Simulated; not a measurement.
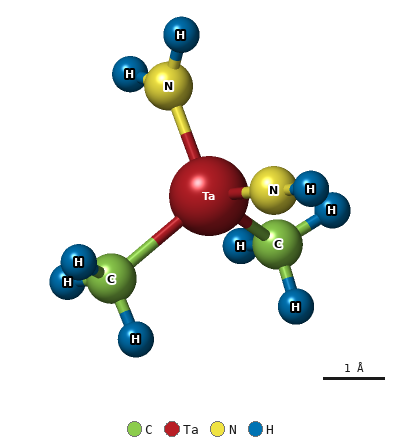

Fig. 1: The starting structure (ball-and-stick view, seen at a tilt). Sticks mark near contacts.

Molecular dynamics, with input and output: C2H9N2Ta (part 1 of 2)

C2H9N2Ta, computed with RKS BLYP/def2-SVP.

The geometry comes from this level: PBE0-D4/def2-TZVP.

Input file:
```yaml
crystal:
  periodic: [false, false, false]
  atoms:
    - {symbol: C, position_ang: [-1.948970, -0.244099, -0.396692]}
    - {symbol: Ta, position_ang: [0.108505, 0.332616, 0.004891]}
    - {symbol: C, position_ang: [1.085489, -1.249833, 1.131196]}
    - {symbol: N, position_ang: [0.083780, 1.782835, 1.009727]}
    - {symbol: N, position_ang: [1.088479, 0.758700, -1.661114]}
    - {symbol: H, position_ang: [-2.441872, -0.521584, 0.543408]}
    - {symbol: H, position_ang: [-2.544161, 0.553454, -0.849762]}
    - {symbol: H, position_ang: [-1.989061, -1.115232, -1.064258]}
    - {symbol: H, position_ang: [0.484387, -1.493977, 2.016022]}
    - {symbol: H, position_ang: [2.084617, -0.980458, 1.484420]}
    - {symbol: H, position_ang: [1.176201, -2.162639, 0.527337]}
    - {symbol: H, position_ang: [0.057234, 2.596271, 1.600417]}
    - {symbol: H, position_ang: [1.509554, 1.637107, -1.920796]}
    - {symbol: H, position_ang: [1.232817, 0.077539, -2.395994]}
basis:
  gaussian: {orbitals: def2-SVP}
hamiltonian: {xc: {name: BLYP}}
md: {timestep: 1 fs, n_steps: 20, ensemble: nvt_nose_hoover, temperature: 300, initial_velocities: maxwell_boltzmann, seed: 5}
```

Launched with:
```bash
dft run in.yaml --threads 4 --pin off --events-out ev --progress --plain --max-ram 11315MiB
```

Log:
```
Functional definition: BLYP
  name "BLYP"
  cite "Becke, Phys. Rev. A 38, 3098 (1988) doi:10.1103/PhysRevA.38.3098"
  cite "Lee, Yang & Parr, Phys. Rev. B 37, 785 (1988) doi:10.1103/PhysRevB.37.785"
  parameter beta = 0.0042
  parameter a = 0.04918
  parameter b = 0.132
  parameter c = 0.2533
  parameter d = 0.349
  exchange = b88_x(beta = beta)
  correlation = lyp_c(a = a, b = b, c = c, d = d)
1486 factors; their error is unknown
mean field evaluation 1: about -6711.9243 eV, gradient 1.3e2 eV
mean field evaluation 2: about -6525.7864 eV, gradient 2.7e2 eV
mean field evaluation 4: about -6744.6563 eV, gradient 3.5e1 eV
mean field evaluation 8: about -6747.3965 eV, gradient 1.6e0 eV
mean field evaluation 16: about -6747.3341 eV, gradient 4.1e-3 eV
mean field -6747.33407969 eV, -247.9599539212 hartree, gradient 2.3e-5 eV, S^2 0.000000; 0 other end points of the search recorded, 0 dependent functions left out
the calculation of the forces begins
reference -6747.33452373 eV, -247.9599702395 hartree; 24, 24 occupied and 109, 109 virtual orbitals, 1486 factors
md step     0: t =     0.00 fs  T =   300.0 K  F+E_penalty+E_count = -6747.33407969 eV  E_kin = 0.465336 eV  conserved = -6746.86874369 eV  (34 SCF iters)
these checks for a lower state are left out or cut short: starts, cluster_reference, orbital_swaps, neighbouring_geometries, increment
1486 factors; their error is unknown
mean field -6747.33693611 eV, -247.9600588929 hartree, gradient 1.1e-5 eV, S^2 0.000000; 0 other end points of the search recorded, 0 dependent functions left out
[... from here on the field's lines of each further geometry are left out, up to the last ...]
md step     1: t =     1.00 fs  T =   301.4 K  F+E_penalty+E_count = -6747.33693611 eV  E_kin = 0.467573 eV  conserved = -6746.86936308 eV  (33 SCF iters)
md step     2: t =     2.00 fs  T =   256.8 K  F+E_penalty+E_count = -6747.26437010 eV  E_kin = 0.398386 eV  conserved = -6746.86598484 eV  (35 SCF iters)
md step     3: t =     3.00 fs  T =   195.9 K  F+E_penalty+E_count = -6747.16569485 eV  E_kin = 0.303932 eV  conserved = -6746.86177446 eV  (35 SCF iters)
md step     4: t =     4.00 fs  T =   158.7 K  F+E_penalty+E_count = -6747.10566849 eV  E_kin = 0.246109 eV  conserved = -6746.85959870 eV  (35 SCF iters)
md step     5: t =     5.00 fs  T =   165.1 K  F+E_penalty+E_count = -6747.11731072 eV  E_kin = 0.256013 eV  conserved = -6746.86138463 eV  (35 SCF iters)
md step     6: t =     6.00 fs  T =   197.9 K  F+E_penalty+E_count = -6747.17297891 eV  E_kin = 0.306978 eV  conserved = -6746.86616701 eV  (34 SCF iters)
md step     7: t =     7.00 fs  T =   214.9 K  F+E_penalty+E_count = -6747.20240395 eV  E_kin = 0.333371 eV  conserved = -6746.86931066 eV  (35 SCF iters)
md step     8: t =     8.00 fs  T =   192.6 K  F+E_penalty+E_count = -6747.16438681 eV  E_kin = 0.298696 eV  conserved = -6746.86609737 eV  (35 SCF iters)
md step     9: t =     9.00 fs  T =   161.6 K  F+E_penalty+E_count = -6747.11010266 eV  E_kin = 0.250653 eV  conserved = -6746.85998785 eV  (34 SCF iters)
md step    10: t =    10.00 fs  T =   171.3 K  F+E_penalty+E_count = -6747.12580007 eV  E_kin = 0.265713 eV  conserved = -6746.86077325 eV  (34 SCF iters)
md step    11: t =    11.00 fs  T =   215.6 K  F+E_penalty+E_count = -6747.20059480 eV  E_kin = 0.334466 eV  conserved = -6746.86701144 eV  (34 SCF iters)
md step    12: t =    12.00 fs  T =   241.4 K  F+E_penalty+E_count = -6747.24330598 eV  E_kin = 0.374489 eV  conserved = -6746.86995310 eV  (34 SCF iters)
md step    13: t =    13.00 fs  T =   218.0 K  F+E_penalty+E_count = -6747.20448994 eV  E_kin = 0.338201 eV  conserved = -6746.86769455 eV  (35 SCF iters)
md step    14: t =    14.00 fs  T =   162.2 K  F+E_penalty+E_count = -6747.11340096 eV  E_kin = 0.251619 eV  conserved = -6746.86342694 eV  (35 SCF iters)
md step    15: t =    15.00 fs  T =   113.0 K  F+E_penalty+E_count = -6747.03392039 eV  E_kin = 0.175311 eV  conserved = -6746.86044683 eV  (35 SCF iters)
md step    16: t =    16.00 fs  T =    99.2 K  F+E_penalty+E_count = -6747.01230571 eV  E_kin = 0.153838 eV  conserved = -6746.86047466 eV  (35 SCF iters)
md step    17: t =    17.00 fs  T =   120.0 K  F+E_penalty+E_count = -6747.04780475 eV  E_kin = 0.186137 eV  conserved = -6746.86387278 eV  (35 SCF iters)
md step    18: t =    18.00 fs  T =   143.8 K  F+E_penalty+E_count = -6747.08895788 eV  E_kin = 0.223098 eV  conserved = -6746.86832827 eV  (35 SCF iters)
md step    19: t =    19.00 fs  T =   134.6 K  F+E_penalty+E_count = -6747.07405655 eV  E_kin = 0.208711 eV  conserved = -6746.86811492 eV  (35 SCF iters)
the calculation of the forces begins
reference -6747.01352649 eV, -247.9481738084 hartree; 24, 24 occupied and 109, 109 virtual orbitals, 1486 factors
1486 factors; their error is unknown
mean field evaluation 192: about -6489.4571 eV, gradient 2.8e2 eV
mean field -6747.01308238 eV, -247.9481574878 hartree, gradient 1.8e-5 eV, S^2 0.000000; 1 other end points of the search recorded, 0 dependent functions left out
the calculation of the forces begins
reference -6747.01352649 eV, -247.9481738084 hartree; 24, 24 occupied and 109, 109 virtual orbitals, 1486 factors
md step    20: t =    20.00 fs  T =    99.5 K  F+E_penalty+E_count = -6747.01308238 eV  E_kin = 0.154359 eV  conserved = -6746.86176657 eV  (35 SCF iters)
```

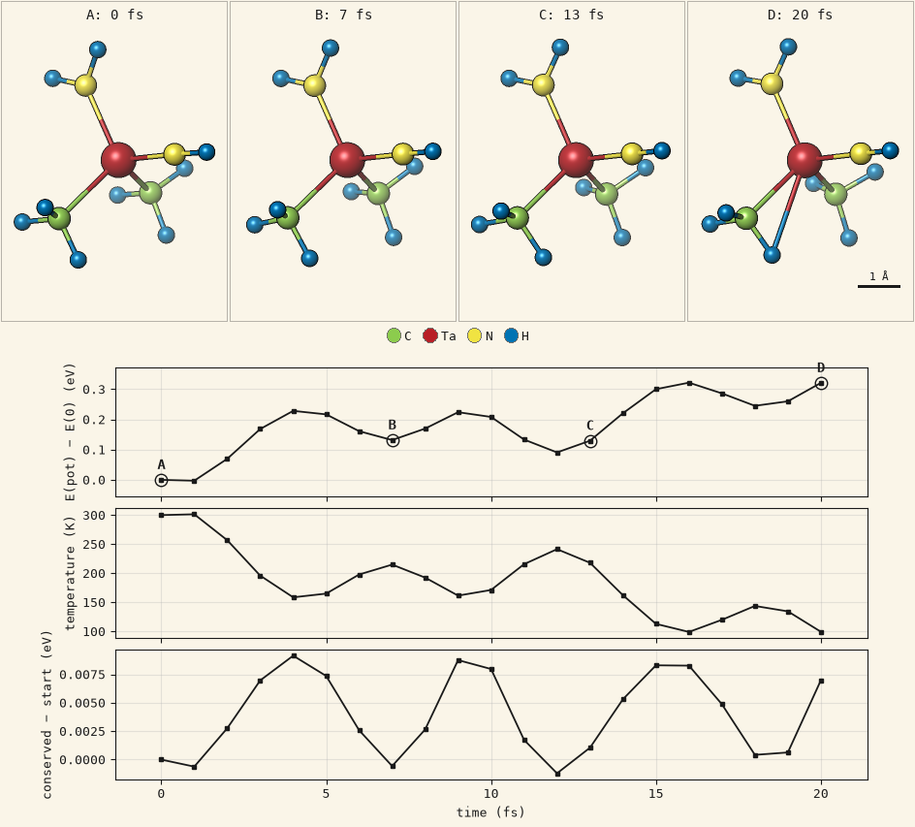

Fig. 2: Frames of the molecular dynamics (ball-and-stick, seen at a tilt) above the curves, on which the letters mark them. The trajectory kept here has 21 frames over 20 fs. The temperature starts at 300 K, ranges from 99 to 301 K and averages 156 K over the second half. The potential energy ends 0.321 eV above its first value. The conserved quantity stays within 0.01 eV. After an unweighted best fit of the last frame on the first, the root-mean-square displacement is 0.20 Å, and H11 has moved furthest (0.39 Å).

```
Total energy: -6747.01352649 eV, -247.9481738084 hartree
Atom 0 at    -1.963425    -0.189256    -0.380002 Å, force     0.459465     1.433827    -0.460034 eV/Å
Atom 1 at     0.108775     0.325700     0.005144 Å, force     0.002443     1.324811     0.355636 eV/Å
Atom 2 at     1.100365    -1.345508     1.132309 Å, force    -0.460427     0.719807    -0.283525 eV/Å
Atom 3 at     0.045770     1.863590     1.000282 Å, force     0.071600    -1.024766    -0.521893 eV/Å
Atom 4 at     1.100935     0.789213    -1.684811 Å, force    -0.564545    -0.615278     0.900471 eV/Å
Atom 5 at    -2.267166    -0.413456     0.631732 Å, force    -0.669183    -0.318727     1.004673 eV/Å
Atom 6 at    -2.693314     0.464814    -0.879541 Å, force    -0.099586     0.788019     0.370652 eV/Å
Atom 7 at    -2.074474    -1.034328    -1.007540 Å, force     0.204985    -2.078630    -0.836865 eV/Å
Atom 8 at     0.558231    -1.766650     1.991724 Å, force    -0.366040    -0.291942     0.111045 eV/Å
Atom 9 at     1.874655    -0.743876     1.606915 Å, force     0.873038     0.327507     0.373260 eV/Å
Atom 10 at     1.613113    -2.138623     0.565384 Å, force    -0.055688    -0.245454    -0.209449 eV/Å
Atom 11 at    -0.059509     2.747562     1.523134 Å, force     0.102399    -0.425957    -0.156003 eV/Å
Atom 12 at     1.714718     1.563117    -1.869174 Å, force     0.415825     0.815748    -0.217456 eV/Å
Atom 13 at     1.205052     0.093760    -2.418865 Å, force     0.085714    -0.408965    -0.430513 eV/Å
Dipole moment:     0.144040    -0.052914    -0.337665 e Å
```

Trajectory as extended XYZ (Å, eV, eV/Å), 15 of the 21 frames kept, from step=0 to step=20:
```
14
Properties=species:S:1:pos:R:3:forces:R:3 step=0 time_fs=0.0 energy=-6747.33408 temperature=300.0
C    -1.9490   -0.2441   -0.3967    0.2044   0.0787   0.0333
Ta    0.1085    0.3326    0.0049   -0.1377  -1.0037  -0.3814
C     1.0855   -1.2498    1.1312   -0.0825   0.1735  -0.1114
N     0.0838    1.7828    1.0097    0.0013   0.6145   0.4002
N     1.0885    0.7587   -1.6611   -0.0923   0.0364   0.2067
H    -2.4419   -0.5216    0.5434   -0.2565  -0.1340   0.4635
H    -2.5442    0.5535   -0.8498   -0.3296   0.3901  -0.2338
H    -1.9891   -1.1152   -1.0643   -0.0197  -0.4253  -0.3378
H     0.4844   -1.4940    2.0160   -0.2886  -0.1240   0.4462
H     2.0846   -0.9805    1.4844    0.5156   0.1104   0.1928
H     1.1762   -2.1626    0.5273    0.0534  -0.4492  -0.3021
H     0.0572    2.5963    1.6004   -0.0201   0.5796   0.4214
H     1.5096    1.6371   -1.9208    0.3411   0.6401  -0.2559
H     1.2328    0.0775   -2.3960    0.1111  -0.4872  -0.5417
14
Properties=species:S:1:pos:R:3:forces:R:3 step=1 time_fs=1.0 energy=-6747.33694 temperature=301.4
C    -1.9477   -0.2381   -0.3994   -0.1295  -0.9163   0.2733
Ta    0.1087    0.3326    0.0049   -0.2147  -1.1767  -0.4171
C     1.0824   -1.2545    1.1289    0.3977   0.1022   0.1982
N     0.0819    1.7826    1.0060   -0.0153   1.2321   0.8458
N     1.0860    0.7596   -1.6590   -0.0812  -0.1637   0.0705
H    -2.4452   -0.5218    0.5675    0.1338   0.0523  -0.1975
H    -2.5488    0.5731   -0.8233   -0.3223   0.2039  -0.3702
H    -1.9761   -1.1617   -1.0592   -0.0932   0.5867   0.2006
H     0.4818   -1.5153    2.0200   -0.1002  -0.0391   0.2333
H     2.0925   -0.9467    1.4856   -0.0926  -0.0813   0.0307
H     1.2103   -2.1773    0.5350    0.0249  -0.2434  -0.2069
H     0.0474    2.6124    1.5967    0.0044   0.0713   0.0633
H     1.5243    1.6295   -1.9080    0.4009   0.7539  -0.2941
H     1.2304    0.0766   -2.3968    0.0873  -0.3819  -0.4299
14
Properties=species:S:1:pos:R:3:forces:R:3 step=3 time_fs=3.0 energy=-6747.16569 temperature=195.9
C    -1.9458   -0.2287   -0.4040   -0.7004  -1.6332   0.6630
Ta    0.1091    0.3324    0.0049   -0.3528  -1.3537  -0.3888
C     1.0776   -1.2637    1.1249    1.0116  -0.3011   0.6308
N     0.0780    1.7850    1.0006   -0.0568   2.0197   1.3905
N     1.0812    0.7611   -1.6548    0.4914   0.0420  -0.7899
H    -2.4452   -0.5192    0.6051    0.5908   0.2726  -0.9888
H    -2.5663    0.6152   -0.7813   -0.0438  -0.4403  -0.4158
H    -1.9537   -1.2306   -1.0403   -0.2600   1.7506   0.6195
H     0.4760   -1.5581    2.0322    0.3015   0.1692  -0.2694
H     2.1006   -0.8835    1.4876   -0.9199  -0.4434  -0.1752
H     1.2785   -2.2106    0.5461   -0.1188   0.3788   0.1109
H     0.0281    2.6422    1.5880    0.0608  -0.6560  -0.4147
H     1.5641    1.6333   -1.8901    0.0139   0.0146  -0.1229
H     1.2277    0.0663   -2.4082   -0.0176   0.1802   0.1508
14
Properties=species:S:1:pos:R:3:forces:R:3 step=4 time_fs=4.0 energy=-6747.10567 temperature=158.7
C    -1.9456   -0.2259   -0.4056   -0.8223  -1.4475   0.7591
Ta    0.1092    0.3321    0.0049   -0.4070  -1.3132  -0.3137
C     1.0762   -1.2686    1.1236    1.0783  -0.4812   0.6790
N     0.0760    1.7882    0.9992   -0.0582   1.9021   1.3067
N     1.0791    0.7618   -1.6533    0.8201   0.2858  -1.1402
H    -2.4375   -0.5144    0.6111    0.6211   0.2853  -1.0172
H    -2.5765    0.6317   -0.7664    0.1238  -0.7326  -0.4031
H    -1.9458   -1.2419   -1.0224   -0.3266   1.8440   0.5317
H     0.4765   -1.5775    2.0356    0.4066   0.2433  -0.4108
H     2.0930   -0.8575    1.4864   -0.9976  -0.5249  -0.1741
H     1.3113   -2.2234    0.5524   -0.2025   0.6065   0.2112
H     0.0192    2.6489    1.5785    0.0706  -0.6215  -0.3730
H     1.5854    1.6377   -1.8835   -0.2532  -0.4330  -0.0196
H     1.2264    0.0623   -2.4132   -0.0530   0.3870   0.3638
```

Timing: the run behind this (14 atoms in its input) took 33 s on 4 threads of Arm Neoverse V2. The host was shared with other jobs. The program was a development build.
